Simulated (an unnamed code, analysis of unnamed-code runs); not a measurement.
# How often does S try the jump in SrAl2S4 (Cccm)?

Aim: the prefactor of a hop in SrAl2S4 (Cccm) (V_S hop (3.3 Å), charge 0) from the modes of the moving atom at the start and at the top of a path found beforehand. Model: a cell of 56 host atoms with 1 S taken out.

Program: the unnamed code. Level of theory: plane-wave PAW DFT, PBEsol; finite-difference force constants of the moving atom alone. Results are calculated unless marked as measured.

## 1. The structure

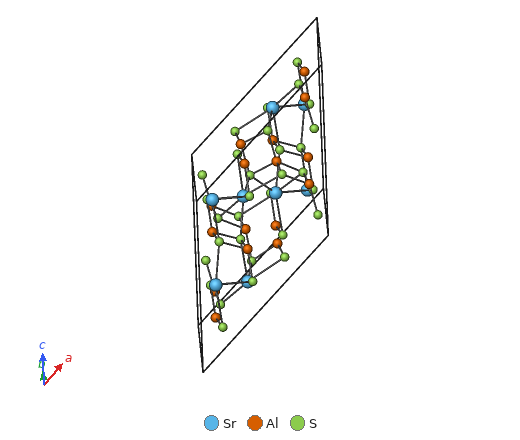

The starting structure, seen slightly off an axis (strontium blue, aluminium orange, sulfur green).

The cell holds 55 atoms: 8 Sr, 16 Al and 31 S. Its edges and angles: a = 14.695 Å, b = 11.978 Å, c = 11.937 Å, α = 75.8°, β = 52.2°, γ = 52.0°. It derives from SrAl2S4 (space group Cccm). Nearest the centre at fractional (0.249, 0.751, 0.749): S29 at 1.57 Å, Sr6 at 2.64 Å, Sr2 at 2.64 Å, Al10 at 2.64 Å, Al14 at 2.70 Å, S55 at 3.38 Å, S45 at 3.38 Å, S53 at 3.42 Å.

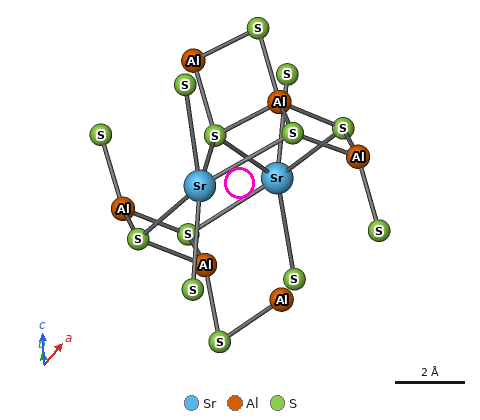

The atoms within 5 Å of the centre. A ring marks the middle of the ideal hop wherever no atom is near it.

The cell's shortest repeat is 11.8 Å.

## 2. Vibrations of the moving atom at the start point

Harmonic transition-state theory takes the prefactor from the modes at the minimum and at the top. Only the moving atom is displaced, by 0.02 Å, which takes six displaced runs and a reference; the host's atoms are held.

q0.start.modes/input.yaml reads:

```yaml
crystal:
  lattice:
    - [0.0, 10.36681709, 10.41477452]
    - [5.91708563, 0.0, 10.41477452]
    - [5.91708563, 10.36681709, 0.0]
  atoms:
    - { symbol: Sr, position: [0.37446077, 0.87235386, 0.1267836] }
    - { symbol: Sr, position: [0.37277963, 0.88082491, 0.62611919] }
    - { symbol: Sr, position: [0.87405831, 0.37550315, 0.12516149] }
    - { symbol: Sr, position: [0.87533796, 0.37365365, 0.62540612] }
    - { symbol: Sr, position: [0.12803774, 0.62533852, 0.37362034] }
    - { symbol: Sr, position: [0.11949126, 0.62700644, 0.8797203] }
    - { symbol: Sr, position: [0.62472669, 0.12604062, 0.37438612] }
    - { symbol: Sr, position: [0.62634802, 0.12473489, 0.87443373] }
    - { symbol: Al, position: [0.11976616, 0.88006026, 0.11473449] }
    - { symbol: Al, position: [0.13181389, 0.86772957, 0.61144293] }
    - { symbol: Al, position: [0.61388311, 0.38652766, 0.12734486] }
    - { symbol: Al, position: [0.62139913, 0.37849495, 0.61645791] }
    - { symbol: Al, position: [0.36631247, 0.63433681, 0.40347011] }
    - { symbol: Al, position: [0.38297973, 0.61733775, 0.8750865] }
    - { symbol: Al, position: [0.88433723, 0.1159774, 0.37744529] }
    - { symbol: Al, position: [0.88300471, 0.11693941, 0.87914869] }
    - { symbol: Al, position: [0.36935825, 0.1307467, 0.3694715] }
    - { symbol: Al, position: [0.37104143, 0.12944265, 0.86804298] }
    - { symbol: Al, position: [0.87087839, 0.62935866, 0.36805735] }
    - { symbol: Al, position: [0.86956442, 0.631196, 0.8693338] }
    - { symbol: Al, position: [0.13104459, 0.36844798, 0.13128392] }
    - { symbol: Al, position: [0.12978919, 0.37068481, 0.63231245] }
    - { symbol: Al, position: [0.62929333, 0.86961723, 0.13295132] }
    - { symbol: Al, position: [0.63151142, 0.8688406, 0.63067945] }
    - { symbol: S, position: [0.32509078, 0.67491789, 0.08542498] }
    - { symbol: S, position: [0.82284717, 0.17724114, 0.09097392] }
    - { symbol: S, position: [0.82447009, 0.17553022, 0.58987168] }
    - { symbol: S, position: [0.16851158, 0.83166831, 0.40510396] }
    - { symbol: S, position: [0.17886925, 0.82128581, 0.90124654] }
    - { symbol: S, position: [0.67829151, 0.32188255, 0.4065565] }
    - { symbol: S, position: [0.67492413, 0.32522626, 0.91312341] }
    - { symbol: S, position: [0.34239839, 0.15772235, 0.07296003] }
    - { symbol: S, position: [0.34126041, 0.1595567, 0.57404115] }
    - { symbol: S, position: [0.84083222, 0.6588496, 0.07471999] }
    - { symbol: S, position: [0.84267243, 0.65791042, 0.57252644] }
    - { symbol: S, position: [0.15845933, 0.34179982, 0.42765141] }
    - { symbol: S, position: [0.15935421, 0.340404, 0.92652311] }
    - { symbol: S, position: [0.65946458, 0.8406384, 0.42624231] }
    - { symbol: S, position: [0.6581386, 0.84153017, 0.92795768] }
    - { symbol: S, position: [0.41641411, 0.91758145, 0.3352819] }
    - { symbol: S, position: [0.41823822, 0.91692232, 0.83188954] }
    - { symbol: S, position: [0.9180225, 0.41672409, 0.33256731] }
    - { symbol: S, position: [0.91579684, 0.41946684, 0.83345266] }
    - { symbol: S, position: [0.08378314, 0.08110869, 0.16254687] }
    - { symbol: S, position: [0.08668965, 0.07606655, 0.66489776] }
    - { symbol: S, position: [0.57560187, 0.58718729, 0.18105335] }
    - { symbol: S, position: [0.58225389, 0.5828081, 0.66098414] }
    - { symbol: S, position: [0.08403995, 0.58111892, 0.16661554] }
    - { symbol: S, position: [0.08358019, 0.58253954, 0.66874902] }
    - { symbol: S, position: [0.58276541, 0.08205913, 0.16729423] }
    - { symbol: S, position: [0.58432213, 0.08116393, 0.66670695] }
    - { symbol: S, position: [0.41285566, 0.42545404, 0.34386429] }
    - { symbol: S, position: [0.41692603, 0.4182155, 0.8267167] }
    - { symbol: S, position: [0.9185839, 0.91667387, 0.32836565] }
    - { symbol: S, position: [0.92331796, 0.91333136, 0.8291816] }
  symmetry: { detect: false }
basis:
  ecutwfc: 420
  xc_grid: 2
hamiltonian:
  xc: pbesol
kpoints:
  mp_grid: { grid: [1, 1, 1], shift: [0.25, 0.25, 0.25] }
scf:
  occupations: { method: fixed }
  max_iter: 120
phonons:
  supercell: [1, 1, 1]
  displaced_sites: [28]
  amplitude: 0.02
```

The run is started by

```bash
dft run input.yaml --threads 4 --pin off --max-ram 7536MiB --backend cpu --events-out ev --progress --plain --runs-dir out
```

Numbers of over 12 decimals in the logs are rounded to 6 here.

Output:

```text
[... repeated set-up lines and file paths are left out, and long positions are rounded to six places ...]
Engine: dft, aarch64-unknown-linux-gnu
Pseudopotentials: kind: paw
Pseudopotential: Sr, paw, valence charge 10, recommended cutoff 420 eV (normal), Sr.paw
Pseudopotential: Al, paw, valence charge 3, recommended cutoff 420 eV (normal), Al.paw
Pseudopotential: S, paw, valence charge 6, recommended cutoff 420 eV (normal), S.paw
Functional definition: PBEsol
  exchange = pbesol_x
  correlation = pbesol_c
Crystal: 55 atoms, lattice volume = 1277.713 Å³
Basis set: ecut = 420 eV, 24919 PW (Γ), exchange–correlation on 200×162×160 points (8 copies of the dense FFT grid, shifted against one another)
Bands: 212, of which v1, the nominal top of the filled ones, is band 157 counted from 1 (156 counted from 0)
Symmetry: 1 space group operations
k-points: 1
Non-local potential: Sr, projectors of the file, l = 0: 3, l = 1: 2, l = 2: 2
Non-local potential: Al, projectors of the file, l = 0: 2, l = 1: 2, l = 2: 1
Non-local potential: S, projectors of the file, l = 0: 2, l = 1: 2, l = 2: 2
PAW form: soft (Blöchl's): semilocal exchange-correlation on the pseudo side does not see the compensation charge
PAW frozen core: Sr, regenerated for the run's functional, and the local potential with it (the file was generated under x = pbe(κ = 0.804, μ = 0.219515), c = pbe(β = 0.066725))
PAW frozen core: Al, regenerated for the run's functional, and the local potential with it (the file was generated under x = pbe(κ = 0.804, μ = 0.219515), c = pbe(β = 0.066725))
PAW frozen core: S, regenerated for the run's functional, and the local potential with it (the file was generated under x = pbe(κ = 0.804, μ = 0.219515), c = pbe(β = 0.066725))
PAW one-centre angular grid: Sr, 110 points (default); XC on 64 Gauss nodes
PAW one-centre angular grid: Al, 110 points (default); XC on 64 Gauss nodes
PAW one-centre angular grid: S, 110 points (default); XC on 64 Gauss nodes
Initial density: superposition of atomic densities (neutral atoms: chi_scale 0, normalization atom), corrected by the library's trained network
Initial wavefunctions: pseudopotential atomic-orbital guess
Functional: x = pbesol(κ = 0.804, μ = 0.123457), c = pbesol(β = 0.046)
SCF iter   1: F=—  HF=-63841.371007 eV  |F-HF|=—  |Δ(HF+E_count)|=         —  Δρ=3.74e-3  dr2=2.99e-1  ethr=1.77e-3  ⟨swp⟩=6.0  Hψ=811  notcnv=0  defer=49
preconditioner: auto → Resta (q_TF=auto, 2.159 Å⁻¹)  ε∞=3.5  [insulator: Δε(μ)=2.519 eV  Ē_g=11.450 eV  n_scr=192 (ndim 8)  ℏωp=17.9 eV  f_vac=0.037  ε∞_Penn≈3.5]
SCF iter   2: F=—  HF=-63841.311331 eV  |F-HF|=—  |Δ(HF+E_count)|=   5.97e-2  Δρ=1.51e-3  dr2=4.55e-2  ethr=9.53e-5  ⟨swp⟩=3.0  Hψ=341  notcnv=0  defer=53
SCF iter   3: F=—  HF=-63841.306010 eV  |F-HF|=—  |Δ(HF+E_count)|=   5.32e-3  Δρ=4.15e-4  dr2=2.79e-3  ethr=1.45e-5  ⟨swp⟩=4.0  Hψ=265  notcnv=0  defer=53
SCF iter   4: F=—  HF=-63841.306383 eV  |F-HF|=—  |Δ(HF+E_count)|=   3.73e-4  Δρ=7.01e-5  dr2=9.50e-5  ethr=8.88e-7  ⟨swp⟩=3.0  Hψ=288  notcnv=0  defer=53
SCF iter   5: F=—  HF=-63841.306407 eV  |F-HF|=—  |Δ(HF+E_count)|=   2.45e-5  Δρ=2.45e-5  dr2=1.88e-5  ethr=3.02e-8  ⟨swp⟩=2.0  Hψ=312  notcnv=0  defer=53
SCF iter   6: F=—  HF=-63841.307436 eV  |F-HF|=—  |Δ(HF+E_count)|=   1.03e-3  Δρ=7.45e-6  dr2=1.73e-6  ethr=5.99e-9  ⟨swp⟩=2.0  Hψ=313  notcnv=0  defer=53
SCF iter   7: F=—  HF=-63841.307439 eV  |F-HF|=—  |Δ(HF+E_count)|=   2.76e-6  Δρ=3.02e-6  dr2=2.85e-7  ethr=5.50e-10  ⟨swp⟩=2.0  Hψ=314  notcnv=0  defer=53
SCF iter   8: F=—  HF=-63841.307439 eV  |F-HF|=—  |Δ(HF+E_count)|=   4.52e-7  Δρ=1.15e-6  dr2=4.79e-8  ethr=9.07e-11  ⟨swp⟩=2.0  Hψ=310  notcnv=0  defer=53
SCF iter   9: F=—  HF=-63841.307439 eV  |F-HF|=—  |Δ(HF+E_count)|=   5.69e-8  Δρ=3.54e-7  dr2=3.49e-9  ethr=1.53e-11  ⟨swp⟩=2.0  Hψ=259  notcnv=0  defer=53
SCF iter  10: F=-63841.307439 eV  HF=-63841.307439 eV  |F-HF|=4.07e-10  |Δ(HF+E_count)|=   6.10e-9  Δρ=1.24e-7  dr2=3.82e-10  ethr=1.00e-12  ⟨swp⟩=22.0  Hψ=1854  notcnv=0
SCF 1 converged in 10 iterations: F = -63841.307439 eV  dr2 = 3.82e-10
  greatest PAW one-centre occupation: 0.986 electrons in one spin orbital (limit 2), on the Sr atom at site 5 (counted from 0), in its partial waves of l = 0
Initial density: handed on by an earlier stage of this run
Initial wavefunctions: those handed on with the density
[...]
eigensolver tolerance schedule calibrated: the retry pair's looser diagonalisation under-reported the residual by θ = 0.53 (0.12/decade); [...]
[...]
SCF 2 converged in 8 iterations: F = -63841.305581 eV  dr2 = 5.64e-11
[...]
SCF 3 converged in 5 iterations: F = -63841.305956 eV  dr2 = 2.90e-11
[...]
eigensolver tolerance schedule calibrated: the retry pair's looser diagonalisation under-reported the residual by θ = 0.56 (0.13/decade); [...]
[...]
SCF 4 converged in 8 iterations: F = -63841.305068 eV  dr2 = 7.79e-11
[...]
SCF 5 converged in 5 iterations: F = -63841.305077 eV  dr2 = 2.90e-11
[...]
SCF iter   5: F=—  HF=-63841.306616 eV  |F-HF|=—  |Δ(HF+E_count)|=   6.25e-8  Δρ=9.40e-7  dr2=2.10e-8  ethr=6.17e-11  ⟨swp⟩=2.0  Hψ=242  notcnv=0  defer=47
SCF iter   6: F=—  HF=-63841.306616 eV  |F-HF|=—  |Δ(HF+E_count)|=   8.62e-9  Δρ=2.57e-7  dr2=1.45e-9  ethr=6.68e-12  ⟨swp⟩=2.0  Hψ=310  notcnv=0  defer=47
SCF iter   7: F=—  HF=-63841.306616 eV  |F-HF|=—  |Δ(HF+E_count)|=   1.61e-9  Δρ=9.59e-8  dr2=2.51e-10  ethr=1.00e-12  ⟨swp⟩=2.0  Hψ=310  notcnv=0  defer=47
SCF iter   8: F=-63841.306616 eV  HF=-63841.306616 eV  |F-HF|=2.91e-11  |Δ(HF+E_count)|=  2.33e-10  Δρ=2.72e-8  dr2=2.12e-11  ethr=1.00e-12  ⟨swp⟩=4.0  Hψ=687  notcnv=0
SCF 6 converged in 8 iterations: F = -63841.306616 eV  dr2 = 2.12e-11
iter 1 solved again at ethr=4.82e-10 eV; its pass at ethr=3.10e-3 eV (dr2=1.51e-6 eV) is discarded
SCF iter   1: F=—  HF=-63841.306657 eV  |F-HF|=—  |Δ(HF+E_count)|=         —  Δρ=9.57e-6  dr2=7.46e-7  ethr=4.82e-10  ⟨swp⟩=3.0  Hψ=744  notcnv=0  defer=47
SCF iter   2: F=—  HF=-63841.306628 eV  |F-HF|=—  |Δ(HF+E_count)|=   2.83e-5  Δρ=4.79e-6  dr2=1.47e-7  ethr=2.38e-10  ⟨swp⟩=2.0  Hψ=268  notcnv=0  defer=47
SCF iter   3: F=—  HF=-63841.306628 eV  |F-HF|=—  |Δ(HF+E_count)|=   1.79e-8  Δρ=7.69e-7  dr2=5.22e-9  ethr=4.68e-11  ⟨swp⟩=2.0  Hψ=278  notcnv=0  defer=47
SCF iter   4: F=—  HF=-63841.306628 eV  |F-HF|=—  |Δ(HF+E_count)|=  7.93e-10  Δρ=1.46e-7  dr2=3.59e-10  ethr=1.66e-12  ⟨swp⟩=2.0  Hψ=314  notcnv=0  defer=47
SCF iter   5: F=-63841.306628 eV  HF=-63841.306628 eV  |F-HF|=1.46e-11  |Δ(HF+E_count)|=  1.60e-10  Δρ=4.65e-8  dr2=4.23e-11  ethr=1.00e-12  ⟨swp⟩=5.0  Hψ=688  notcnv=0
SCF 7 converged in 5 iterations: F = -63841.306628 eV  dr2 = 4.23e-11
SCF converged after 10 iterations
Free energy (F): -63841.307439 eV
Harris-Foulkes:  -63841.307439 eV  (|F-HF|=4.07e-10)
Internal energy: -63841.307439 eV  (E = F + TS)
E sigma→0 (E₀):  -63841.307439 eV
Fermi energy:    5.258856 eV
--- Per-component energies (eV) ---
  E_band       = -1021.134584
  E_kinetic    = 5668.658356
  E_local      = -10405.860473  (includes V_loc(G=0)·N_el)
  E_nonlocal   = 2673.419813
  E_hartree    = 3039.915781
  E_xc         = -5001.300350
  E_vxc        = -4490.365184  (∫ρ·V_xc dr)
  E_paw        = -46542.759743  (= ΣΔE_a)
  E_vpaw       = -546.818775  (= ΣTr[D̂ρ^β])
  E_aug_tail   = -0.000000  (compensation charges beyond the density's cutoff)
  E_ewald      = -13276.682255
  E_core_change = 3.301432  (= ΣΔE_core)
  E_smearing   = -0.000000  (= −TS)
  E_closure    = -0.000000  (closes the sum)
  Σ components = -63841.307439   (vs F -63841.307439, Δ=0.00e0)
--- Forces (eV/Å), atoms counted from 1 ---
  atom   1  Sr     0.00373227    -0.00237857    -0.00081299
  atom   2  Sr    -0.00369765    -0.00267538     0.00211412
  [... 3 atoms left out ...]
  atom   6  Sr    -0.00481375    -0.00503849     0.00128905
  [... 3 atoms left out ...]
  atom  10  Al     0.01226295    -0.00546163    -0.00340162
  [... 2 atoms left out ...]
  atom  13  Al    -0.00326662     0.01537106    -0.00391901
  atom  14  Al    -0.00209518     0.00354415    -0.00243973
  [... 14 atoms left out ...]
  atom  29  S     -0.00901007     0.00165551    -0.00029902
  [... 15 atoms left out ...]
  atom  45  S      0.00287003    -0.00714504    -0.00034141
  [... 1 atom left out ...]
  atom  47  S      0.00051336     0.00135503     0.00126469
  [... 5 atoms left out ...]
  atom  53  S      0.00096465     0.00469723    -0.00172695
  [... 1 atom left out ...]
  atom  55  S     -0.00295353    -0.00167412     0.00414947
  max |Σ_I F_I| component: 2.69e-6 eV/Å
--- Band table (eV) ---
  k-point 0: bands = ["-29.3546", "-29.3511", "-29.2679", "-29.2634", [... 204 left out ...] "10.4353", "10.4740", "10.5343", "10.5955"]
--- Phonons: 6 displaced members + reference (amplitude 0.02 Å, Σ member SCF iterations 39) ---
  symmetry images taken by strict's conditions (phonons.symmetry_images: auto; settled by no image being taken that strict refuses)
  force constants formed among 1 of 55 sites (S 28); the other 54 at rest. The modes move the named sites alone.
  the frequencies, the zero-point energy and the sums are of the block with the acoustic sum rule laid on its rows. Row sums over every site: 7.0e-5 eV/Å² at the most
  transpose residual: 1.1e-3 eV/Å²
  largest component of a force at the reference: 9.0e-3 eV/Å on a named site, 1.5e-2 eV/Å on a site at rest
  frequencies among the named sites at Γ of the cell (cm⁻¹): 186.15 263.49 319.03
  unstable modes among the named sites: 0
  frequencies as built, with no sum rule (cm⁻¹): 186.15 263.49 319.03
  zero-point energy: 0.047652 eV/cell   skipped modes (ω ≤ 0): 0
  not written: the harmonic force-constant file, the file of eigenvectors (these modes' are written with the force constants), the density of states and the dispersion, which are of every site
```

Wall time 2.2 min (4 threads of Arm Neoverse N1, shared host); peak memory 1.8 GiB.

Read from the output:

- free energy: -63841.3074 eV
- frequencies of moving atom: 186.2, 263.5, 319.0 cm⁻¹ (negative: imaginary)

The three modes are 186, 263 and 319 cm⁻¹: all real, a minimum for this atom with the others held.

(Continued in part 2 of 2.)

[Logs are printed without paths, hosts, clocks, repeated set-up lines and the standing remarks that a program may print on its own settings, such as how far it seeks lower states.]

[Hosts, paths, dates, database ids (printed as entryN), source tags and the programs' standing remarks are cut or masked in the printed files.]
